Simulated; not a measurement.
# MgO (Periclase, Fm-3m) under biaxial strain in the (001) plane, part 2 of 3

Aim: how do the optical modes of MgO (Periclase, Fm-3m) shift and split under this strain?

DFT PBEsol, scalar-relativistic, plane waves, PAW; PAW set soft_1.

So far. Step 3 (Tight relaxation): The forces vanish by symmetry and the pressure is -0.005 GPa, within the tolerances set. The cell now holds 9.36 Å³/atom.

The database entry behind the starting cell differs from later determinations by our own check (about 0.1 % long), so it need not match the best structure at ambient conditions.

### Step 4. Zone-centre response at rest

The modes at rest are the reference of the series, and the response to a field gives the dielectric tensor and the Born charges.

Contents of input.yaml:

```yaml
crystal:
  lattice:
    - [0.0, 2.1074832132, 2.1074832132]
    - [2.1074832132, 0.0, 2.1074832132]
    - [2.1074832132, 2.1074832132, 0.0]
  atoms:
    - { symbol: O, position: [0.5, 0.5, 0.5] }
    - { symbol: Mg, position: [0.0, 0.0, 0.0] }
kpoints:
  mp_grid: { grid: [12, 12, 12] }
hamiltonian:
  xc: pbesol
  pseudopotentials: { kind: paw, paw: { folder: soft_1 }, xc_functional: pbe }
scf:
  occupations: { method: fixed }
output:
  eigenvalues: true
phonons:
  method: dfpt
  dielectric: true
  rigid_motions: translations
```

Run with:

```
$ dft run input.yaml --threads 4 --pin off --max-ram 10240MiB --backend cpu --events-out ev --progress --plain --runs-dir out
```

Numbers of over 12 decimals in the logs are rounded to 6 here.

The program printed:

```text
[...]
Crystal: 2 atoms, lattice volume = 18.721 Å³
Basis set: ecut = 420 eV, 339 PW (Γ), exchange–correlation on 40×40×40 points (8 copies of the dense FFT grid, shifted against one another)
Bands: 12, of which v1, the nominal top of the filled ones, is band 8 counted from 1 (7 counted from 0)
Symmetry: 48 space group operations
k-points: 163 of 1728 (irreducible under 8 space group operations, time reversal used)
[...]
SCF iter   1: F=—  HF=-2475.879365 eV  |F-HF|=—  |Δ(HF+E_count)|=         —  Δρ=7.14e-2  dr2=4.76e-1  ethr=3.10e-3  ⟨swp⟩=4.5  Hψ=10536  notcnv=0  defer=199
[...]
SCF iter   8: F=-2475.874240 eV  HF=-2475.874240 eV  |F-HF|=4.55e-12  |Δ(HF+E_count)|=  5.08e-10  Δρ=2.12e-7  dr2=4.35e-12  ethr=1.00e-12  ⟨swp⟩=7.0  Hψ=10568  notcnv=0
SCF 1 converged in 8 iterations: F = -2475.874240 eV  dr2 = 4.35e-12
[...]
NSCF: frozen V_eff on 1 k-points
DFPT response loops at Γ: preconditioner auto → none (the input reference at scf.mixing.eps_inf says where Resta's filter doesn't serve); β = 0.50; Broyden in place of MSR1
SCF converged after 8 iterations
Free energy (F): -2475.874240 eV
[...]
Internal energy: -2475.874240 eV  (E = F + TS)
E sigma→0 (E₀):  -2475.874240 eV
Fermi energy:    7.908777 eV
[...]
--- Band table (eV; the first three rows and the last of 163) ---
  k-point 0: bands = [... 4 lower, -9.2709, 7.9088, 7.9088, 7.9088, 12.5291, 23.5484, 23.5484, 23.5484]
  k-point 1: bands = [... 4 lower, -9.1933, 7.4306, 7.8612, 7.8612, 12.9889, 22.5704, 23.7171, 23.7171]
  k-point 2: bands = [... 4 lower, -8.9740, 6.3821, 7.7341, 7.7341, 13.9557, 21.1950, 24.1167, 24.1167]
  k-point 162: bands = [... 4 lower, -7.6378, 4.9361, 4.9361, 6.1251, 19.3973, 19.3973, 19.9585, 23.2874]
--- Phonons (Γ-DFPT): 2 representative perturbations + reference, on 163 of 1728 k-points (Σ response iterations 7) ---
  k mesh reduced under 8 symmetry operations, with k and −k counted as one. Each operation leaves every solved perturbation unchanged. A smaller set is not considered because the run solves the response to a homogeneous field
  ASR residual: 1.483e-4 → 0.000e0 eV/Å²; symmetrization residual: 1.900e-6 eV/Å²
  ASR residual per site (eV/Å²): 1.48e-4 9.83e-5
  Γ frequencies (cm⁻¹): 0.00 0.00 0.00 387.15 387.15 387.15
  ε∞ (high-frequency dielectric tensor):
        3.245086    -0.000000     0.000000
        0.000000     3.245086    -0.000000
        0.000000     0.000000     3.245086
  ε⁰ (static dielectric tensor: ions relaxed, cell fixed):
       10.374485     0.000000     0.000000
        0.000000    10.374485     0.000000
       -0.000000     0.000000    10.374485
  ε⁰ − ε∞ (ionic part):
        7.129399     0.000000    -0.000000
        0.000000     7.129399     0.000000
       -0.000000     0.000000     7.129399
  softest optical mode at Γ: 387.15 cm⁻¹; the repairs (sum rule, projections) moved no ω² at Γ by more than (1.65 cm⁻¹)²
  Born effective charges Z* (e; rows j = field, columns β = displacement):
    site 0:
        -1.98049   -0.00000    0.00000
        -0.00000   -1.98049   -0.00000
         0.00000    0.00000   -1.98049
    site 1:
         1.98049    0.00000   -0.00000
         0.00000    1.98049    0.00000
         0.00000   -0.00000    1.98049
  Z* charge neutrality: 8.726e-6 e pre-enforcement
  k-mesh period / interband length: 35.8 Å / 1.48 Å = 24.20 at k = (0.0000, 0.0000, 0.0000), direct gap 4.620 eV — 14 or more, which is no proof of convergence
  optical modes at Γ without the LO–TO term, one row a degenerate level:
      ω (cm⁻¹)  modes    IR ((D/Å)²/amu)
        387.15      3            28.1378
  optical modes at Γ + LO–TO along q̂ = [1.0000, 0.0000, 0.0000]:
      ω (cm⁻¹)  modes    IR ((D/Å)²/amu)
        387.15      2            18.7585
        692.22      1             9.3793
  optical modes at Γ + LO–TO along q̂ = [0.0000, 1.0000, 0.0000]:
      ω (cm⁻¹)  modes    IR ((D/Å)²/amu)
        387.15      2            18.7585
        692.22      1             9.3793
  optical modes at Γ + LO–TO along q̂ = [0.0000, 0.0000, 1.0000]:
      ω (cm⁻¹)  modes    IR ((D/Å)²/amu)
        387.15      2            18.7585
        692.22      1             9.3793
```

The job ended after 4.6 s (4 threads of Arm Neoverse V1, shared host; peak memory 0.39 GiB).

The column dr2 measures how far the density is from self-consistency, as an energy; F and HF (Harris–Foulkes) agree once it is small.

This step gave:

```yaml
sum_rule_residual_before_enforcement: 1.48e-4 eV/Å²
miss_of_the_charge_sum_rule: 8.73e-6 e
point_group: m-3m
highest_optical_mode_at_the_zone_centre_no_lo_to_term: 387.1 cm⁻¹
lowest_optical_zone_centre_mode: 387.1 cm⁻¹
mean_high_frequency_dielectric_constant: 3.245
largest_born_charge_third_of_the_trace: -1.980 e
mean_static_dielectric_constant: 10.37
top_of_the_zone_centre_spectrum_with_the_field: 692.2 cm⁻¹
```

Without the LO-TO term. Patterns of degenerate modes are one choice out of their space. Modes at Γ, with each element's share of the kinetic energy:

| mode | frequency (cm⁻¹) | symmetry | O % | Mg % |
| --- | --- | --- | --- | --- |
| 1 | 0.0 | acoustic | 40 | 60 |
| 2 | 0.0 | acoustic | 40 | 60 |
| 3 | 0.0 | acoustic | 40 | 60 |
| 4 | 387.1 | T1u | 60 | 40 |
| 5 | 387.1 | T1u | 60 | 40 |
| 6 | 387.1 | T1u | 60 | 40 |

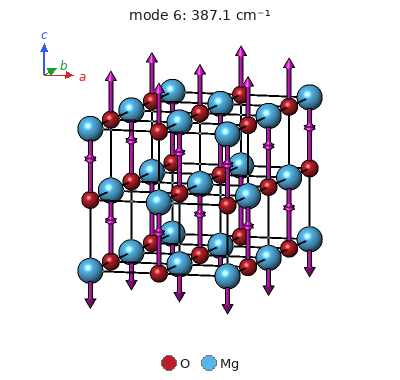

Displacement patterns of mode 6 at Γ; arrows are exaggerated. 1×2×1 conventional cells are drawn. Some periodic images of atoms are drawn too.

Optical modes at the zone centre, without and with the macroscopic field of the longitudinal modes; each column is sorted by frequency, so a row need not hold one and the same mode. Modes with and without the field, by row:

| rank among optical modes | no field (cm⁻¹) | q along (1, 0, 0) (cm⁻¹) |
| --- | --- | --- |
| 1 | 387.1 | 387.1 |
| 2 | 387.1 | 387.1 |
| 3 | 387.1 | 692.2 |

Born charge (rows field, columns displacement) (e), principal values of the symmetric part by kind of site:

| atom | atoms with these values | low | middle | high | mean |
| --- | --- | --- | --- | --- | --- |
| O1 | 1 | -1.98 | -1.98 | -1.98 | -1.98 |
| Mg2 | 1 | 1.98 | 1.98 | 1.98 | 1.98 |

In full for O1:

```
-1.98  0.00  0.00
 0.00 -1.98  0.00
 0.00  0.00 -1.98
```

High-frequency dielectric tensor:

```
3.25 0.00 0.00
0.00 3.25 0.00
0.00 0.00 3.25
```

Static dielectric tensor (ions relaxed, fixed cell):

```
10.37  0.00  0.00
 0.00 10.37  0.00
 0.00  0.00 10.37
```

Transverse modes. Infrared lines, with heights relative to the strongest:

| position (cm⁻¹) | label | relative intensity |
| --- | --- | --- |
| 387 | T1u | 100 |

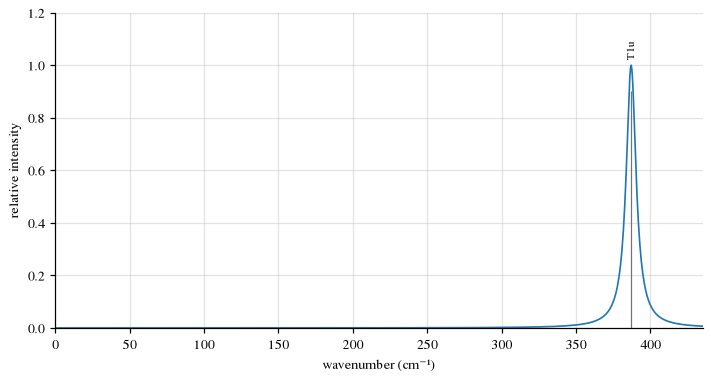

The infrared spectrum, broadened with Lorentzians of width 8 cm⁻¹; bars mark the lines.

Before it was imposed, the acoustic sum rule was missed by 1.5e-4 eV/Å² and the charge sum rule by 8.7e-6 e. Small misses are needed for a sound result but don't prove that mesh and cutoff are converged. The lowest optical mode is real, 387 cm⁻¹.

### Step 5. Relaxation of a member: biaxial strain of +4 % in the (001) plane

The cell takes a biaxial strain of +4 % in the (001) plane. The strained lengths are held, while the rest of the cell and the atoms relax.

input.yaml, the sections that differ from step 4:

```yaml
crystal:
  lattice:
    - [0.0, 2.1917825416, 2.0715216623]
    - [2.1917825416, 0.0, 2.0715216623]
    - [2.1917825416, 2.1917825416, 0.0]
  atoms:
    - { symbol: O, position: [0.5, 0.5, 0.5] }
    - { symbol: Mg, position: [0.0, 0.0, 0.0] }
  conventional_axes: [[-1, 1, 1], [1, -1, 1], [1, 1, -1]]
output:
  forces: true
  stress: true
  eigenvalues: true
relax:
  adjacent_minimum: "off"
  f_tol: 0.001
  max_steps: 60
  cell: { stress_tol: 0.01, fix: [a, b, gamma] }
# kpoints, hamiltonian, scf: as in step 4
# phonons: removed
```

The program printed:

```text
[...]
Crystal: 2 atoms, lattice volume = 19.903 Å³
Basis set: ecut = 420 eV, 371 PW (Γ), exchange–correlation on 48×48×48 points (8 copies of the dense FFT grid, shifted against one another)
Bands: 12, of which v1, the nominal top of the filled ones, is band 8 counted from 1 (7 counted from 0)
Symmetry: 16 space group operations
[...]
k-points: 163 of 1728
[...]
k-point 162: bands = [... 4 lower, -8.1725, 3.5001, 5.7919, 5.7919, 15.7156, 16.5346, 20.1355, 24.7700]
--- Relaxed structure (5 steps of the walk, 5 accepted, 2 SCFs on fresh bases) ---
[...]
cell:  # Å, volume = 19.7992 Å³
    - [0.0, 2.1917825416, 2.060740]
    - [2.1917825416, 0, 2.060740]
    - [2.1917825416, 2.1917825416, 0]
  atoms:
    - { symbol: O, position: [0.500000, 0.500000, 0.500000] }
    - { symbol: Mg, position: [0, 0, 0] }
[key lines of the parts left out:]
SCF converged after 5 iterations
Free energy (F): -2475.821916 eV
Fermi energy:    7.281241 eV
P = ⅓ Tr σ = -6.7715 GPa (-67.715 kbar)
```

Run time: 4.9 s. Hardware: 4 threads; peak memory 0.31 GiB; 17 s of CPU time.

Relaxation path:

| step | energy less that of the first step (eV) | largest force component (eV/Å) | pressure (GPa) | volume (Å³) |
| --- | --- | --- | --- | --- |
| 1 | 0.0000 | 0.0000 | -7.61 | 19.90 |
| 2 | -0.0003 | 0.0000 | -7.37 | 19.87 |
| 3 | -0.0008 | 0.0000 | -6.75 | 19.80 |
| 4 | -0.0008 | 0.0000 | -6.77 | 19.80 |
| 5* | -0.0006 | 0.0000 | -6.79 | 19.80 |
| 6 | -0.0006 | 0.0000 | -6.77 | 19.80 |
| 7* | -0.0006 | 0.0000 | -6.77 | 19.80 |

Relaxation steps marked * repeat the geometry before them on a plane-wave basis chosen anew for their cell, so energy and pressure can jump there.

The run keeps the 16 symmetry operations that it works with, so distortions that break them were not tested.

| conventional cell, symmetrised | before | after | change |
| --- | --- | --- | --- |
| a (Å) | 3.100 | 3.100 | -0.0 % |
| b (Å) | 3.100 | 3.100 | -0.0 % |
| c (Å) | 4.143 | 4.121 | -0.5 % |
| volume (Å³/atom) | 9.95 | 9.90 | -0.5 % |

The relaxed structure:

```
O Mg
1.0
     0.00000    2.19178    2.06074
     2.19178    0.00000    2.06074
     2.19178    2.19178    0.00000
O Mg
1 1
Direct
  0.50000 0.50000 0.50000
  0.00000 0.00000 0.00000
```

Numbers from this step:

| Property | Result |
| --- | --- |
| pressure | -6.772 GPa |
| gap on the k-mesh | 4.036 eV |
| volume per atom | 9.900 Å³ |

The forces vanish by symmetry.

The cell shrank by 0.5 % in volume.

### Step 6. Modes of this member: biaxial strain of +4 % in the (001) plane

The zone-centre modes follow for biaxial strain of +4 % in the (001) plane, with the response to a field.

input.yaml, the sections that differ from step 5:

```yaml
crystal:
  lattice:
    - [0.0, 2.1917825416, 2.0607397926]
    - [2.1917825416, 0.0, 2.0607397926]
    - [2.1917825416, 2.1917825416, 0.0]
  atoms:
    - { symbol: O, position: [0.5, 0.5, 0.5] }
    - { symbol: Mg, position: [0.0, 0.0, 0.0] }
output:
  eigenvalues: true
phonons:
  method: dfpt
  dielectric: true
  rigid_motions: translations
# kpoints, hamiltonian, scf: as in step 5
# relax: removed
```

The program printed:

```text
[...]
Crystal: 2 atoms, lattice volume = 19.799 Å³
Basis set: ecut = 420 eV, 371 PW (Γ), exchange–correlation on 48×48×48 points (8 copies of the dense FFT grid, shifted against one another)
Bands: 12, of which v1, the nominal top of the filled ones, is band 8 counted from 1 (7 counted from 0)
Symmetry: 16 space group operations
k-points: 476 of 1728 (irreducible under 2 space group operations, time reversal used)
[...]
SCF iter   1: F=—  HF=-2475.841912 eV  |F-HF|=—  |Δ(HF+E_count)|=         —  Δρ=7.17e-2  dr2=5.09e-1  ethr=3.10e-3  ⟨swp⟩=4.5  Hψ=30942  notcnv=0  defer=562
[...]
SCF iter   8: F=-2475.821916 eV  HF=-2475.821916 eV  |F-HF|=1.82e-12  |Δ(HF+E_count)|=  2.00e-10  Δρ=1.28e-7  dr2=2.07e-12  ethr=1.00e-12  ⟨swp⟩=7.2  Hψ=30403  notcnv=0
SCF 1 converged in 8 iterations: F = -2475.821916 eV  dr2 = 2.07e-12
[...]
SCF converged after 8 iterations
Free energy (F): -2475.821916 eV
[...]
Internal energy: -2475.821916 eV  (E = F + TS)
E sigma→0 (E₀):  -2475.821916 eV
Fermi energy:    7.281243 eV
[...]
--- Band table (eV; the first three rows and the last of 476) ---
  k-point 0: bands = [... 4 lower, -9.6748, 7.1237, 7.2812, 7.2812, 11.3175, 22.4018, 22.4018, 23.0178]
  k-point 1: bands = [... 4 lower, -9.6046, 6.7411, 7.1560, 7.2293, 11.7831, 21.6115, 22.5407, 22.9866]
  k-point 2: bands = [... 4 lower, -9.4065, 5.7414, 7.0511, 7.0917, 12.7512, 20.2464, 22.8075, 23.3766]
  k-point 475: bands = [... 4 lower, -8.1725, 3.5001, 5.7919, 5.7919, 15.7156, 16.5346, 20.1355, 24.7700]
[...]
ASR residual: 1.003e-4 → 0.000e0 eV/Å²; symmetrization residual: 1.704e-6 eV/Å²
  ASR residual per site (eV/Å²): 1.00e-4 6.65e-5
  Γ frequencies (cm⁻¹): 0.00 0.00 0.00 264.65 264.65 470.42
  ε∞ (high-frequency dielectric tensor):
        3.368469     0.000000     0.000000
        0.000000     3.368469     0.000000
        0.000000     0.000000     3.217435
  ε⁰ (static dielectric tensor: ions relaxed, cell fixed):
       18.388022     0.000000     0.000000
        0.000000    18.388022     0.000000
        0.000000     0.000000     7.716132
  ε⁰ − ε∞ (ionic part):
       15.019553     0.000000     0.000000
        0.000000    15.019553     0.000000
        0.000000     0.000000     4.498696
[...]
Born effective charges Z* (e; rows j = field, columns β = displacement):
    site 0:
        -2.02088    0.00000    0.00000
         0.00000   -2.02088    0.00000
         0.00000    0.00000   -1.96592
    site 1:
         2.02088    0.00000    0.00000
         0.00000    2.02088    0.00000
         0.00000    0.00000    1.96592
  Z* charge neutrality: 1.627e-5 e pre-enforcement
[...]
optical modes at Γ without the LO–TO term, one row a degenerate level:
      ω (cm⁻¹)  modes    IR ((D/Å)²/amu)
        264.65      2            19.5313
        470.42      1             9.2417
  optical modes at Γ + LO–TO along q̂ = [1.0000, 0.0000, 0.0000]:
      ω (cm⁻¹)  modes    IR ((D/Å)²/amu)
        264.65      1             9.7657
        470.42      1             9.2417
        618.34      1             9.7657
  optical modes at Γ + LO–TO along q̂ = [0.0000, 1.0000, 0.0000]:
      ω (cm⁻¹)  modes    IR ((D/Å)²/amu)
        264.65      1             9.7657
        470.42      1             9.2417
        618.34      1             9.7657
  optical modes at Γ + LO–TO along q̂ = [0.0000, 0.0000, 1.0000]:
      ω (cm⁻¹)  modes    IR ((D/Å)²/amu)
        264.65      2            19.5313
        728.51      1             9.2417
```

It took 21 s on 4 threads; peak memory 0.62 GiB.

Numbers from this step:

- sum-rule residual before enforcement: 1.00e-4 eV/Å²
- miss of the charge sum rule: 1.63e-5 e
- point group: 4/mmm
- highest optical mode at the zone centre (no LO-TO term): 470.4 cm⁻¹
- lowest optical zone-centre mode: 264.6 cm⁻¹
- mean high-frequency dielectric constant: 3.318
- largest Born charge (third of the trace): -2.003 e
- mean static dielectric constant: 14.83
- top of the zone-centre spectrum with the field: 728.5 cm⁻¹

Without the LO-TO term. Patterns of degenerate modes are one choice out of their space. The modes at Γ (shares of kinetic energy by element, %):

| mode | frequency (cm⁻¹) | symmetry | O % | Mg % |
| --- | --- | --- | --- | --- |
| 1 | 0.0 | acoustic | 40 | 60 |
| 2 | 0.0 | acoustic | 40 | 60 |
| 3 | 0.0 | acoustic | 40 | 60 |
| 4 | 264.6 | Eu | 60 | 40 |
| 5 | 264.6 | Eu | 60 | 40 |
| 6 | 470.4 | A2u | 60 | 40 |

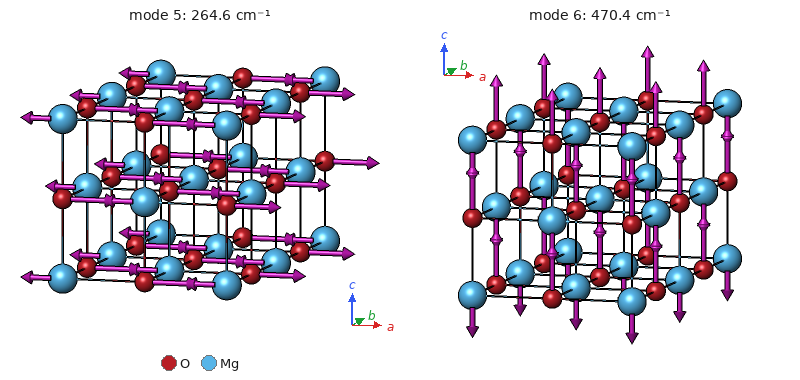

Displacement patterns of modes 5 and 6 at Γ; arrows are exaggerated. 1×2×1 conventional cells are drawn. Some periodic images of atoms are drawn too.

Transverse modes. Lines of the infrared spectrum (strongest = 100):

| position (cm⁻¹) | label | relative intensity |
| --- | --- | --- |
| 265 | Eu | 100 |
| 470 | A2u | 47 |

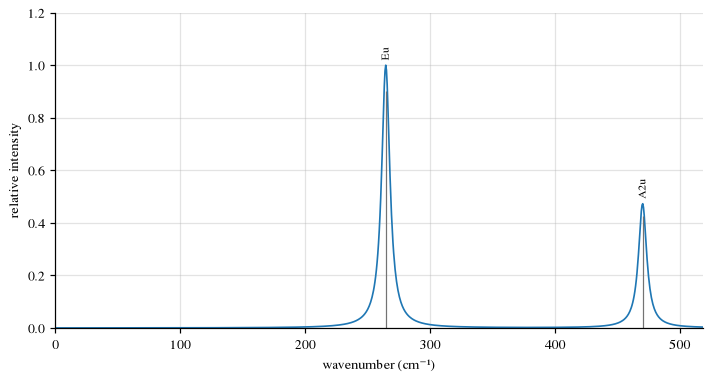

The infrared spectrum, broadened with Lorentzians of width 8 cm⁻¹; bars mark the lines.

Without the LO-TO term the lowest optical mode is real, 265 cm⁻¹, and the highest lies at 470.4 cm⁻¹.

Between step 4 and this run (strain 4 %) the value for the mean high-frequency dielectric constant moves from 3.25 to 3.32 (+2 %).

### Step 7. A member of the series: biaxial strain of -4 % in the (001) plane

The cell takes a biaxial strain of -4 % in the (001) plane. The strained lengths are held, while the rest of the cell and the atoms relax.

input.yaml, the sections that differ from step 6:

```yaml
crystal:
  lattice:
    - [0.0, 2.0231838848, 2.1496093025]
    - [2.0231838848, 0.0, 2.1496093025]
    - [2.0231838848, 2.0231838848, 0.0]
  atoms:
    - { symbol: O, position: [0.5, 0.5, 0.5] }
    - { symbol: Mg, position: [0.0, 0.0, 0.0] }
  conventional_axes: [[-1, 1, 1], [1, -1, 1], [1, 1, -1]]
output:
  forces: true
  stress: true
  eigenvalues: true
relax:
  adjacent_minimum: "off"
  f_tol: 0.001
  max_steps: 60
  cell: { stress_tol: 0.01, fix: [a, b, gamma] }
# kpoints, hamiltonian, scf: as in step 6
# phonons: removed
```

The program printed:

```text
[...]
Crystal: 2 atoms, lattice volume = 17.598 Å³
Basis set: ecut = 420 eV, 339 PW (Γ), exchange–correlation on 40×40×40 points (8 copies of the dense FFT grid, shifted against one another)
Bands: 12, of which v1, the nominal top of the filled ones, is band 8 counted from 1 (7 counted from 0)
Symmetry: 16 space group operations
[...]
k-points: 163 of 1728
[...]
k-point 162: bands = [... 4 lower, -7.3015, 4.0989, 7.3717, 7.3717, 18.1001, 19.2095, 21.5287, 28.7909]
--- Relaxed structure (5 steps of the walk, 5 accepted, 2 SCFs on fresh bases) ---
[...]
cell:  # Å, volume = 17.7262 Å³
    - [0.0, 2.0231838848, 2.165281]
    - [2.0231838848, 0, 2.165281]
    - [2.0231838848, 2.0231838848, 0]
  atoms:
    - { symbol: O, position: [0.5, 0.5, 0.5] }
    - { symbol: Mg, position: [0, 0, 0] }
[key lines of the parts left out:]
SCF converged after 5 iterations
Free energy (F): -2475.802219 eV
Fermi energy:    8.658701 eV
P = ⅓ Tr σ = 11.2855 GPa (112.855 kbar)
```

Elapsed: 4.6 s, on 4 threads; peak memory 0.3 GiB.

Step by step:

| step | energy less that of the first step (eV) | largest force component (eV/Å) | pressure (GPa) | volume (Å³) |
| --- | --- | --- | --- | --- |
| 1 | 0.0000 | 0.0000 | 12.42 | 17.60 |
| 2 | -0.0002 | 0.0000 | 12.13 | 17.63 |
| 3 | -0.0004 | 0.0000 | 11.32 | 17.72 |
| 4 | -0.0004 | 0.0000 | 11.29 | 17.72 |
| 5* | -0.0007 | 0.0000 | 11.33 | 17.72 |
| 6 | -0.0007 | 0.0000 | 11.29 | 17.73 |
| 7* | -0.0007 | 0.0000 | 11.29 | 17.73 |

Relaxation steps marked * repeat the geometry before them on a plane-wave basis chosen anew for their cell, so energy and pressure can jump there.

Forces are held to the 16 operations that the run works with; a distortion that breaks them can't arise in this run.

| conventional cell, symmetrised | before | after | change |
| --- | --- | --- | --- |
| a (Å) | 2.861 | 2.861 | +0.0 % |
| b (Å) | 2.861 | 2.861 | +0.0 % |
| c (Å) | 4.299 | 4.331 | +0.7 % |
| volume (Å³/atom) | 8.80 | 8.86 | +0.7 % |

Final coordinates:

```cif
data_structure
_symmetry_space_group_name_H-M 'P 1'
_symmetry_Int_Tables_number 1
_cell_length_a 2.9634
_cell_length_b 2.9634
_cell_length_c 2.8612
_cell_angle_alpha 61.134
_cell_angle_beta 61.134
_cell_angle_gamma 57.732
_cell_volume 17.73
loop_
_atom_site_label
_atom_site_type_symbol
_atom_site_fract_x
_atom_site_fract_y
_atom_site_fract_z
_atom_site_occupancy
O1 O 0.50000 0.50000 0.50000 1
Mg2 Mg 0.00000 0.00000 0.00000 1
```

This step gave:

| Item | Value |
| --- | --- |
| pressure | 11.29 GPa |
| gap on the k-mesh | 5.055 eV |
| volume per atom | 8.863 Å³ |

The forces vanish by symmetry.

[end of part 2 of 3]

[Logs are printed without paths, hosts, clocks, repeated set-up lines and the standing remarks that a program may print on its own settings, such as how far it seeks lower states.]

[Hosts, paths, dates, database ids (printed as entryN), source tags and the programs' standing remarks are cut or masked in the printed files.]
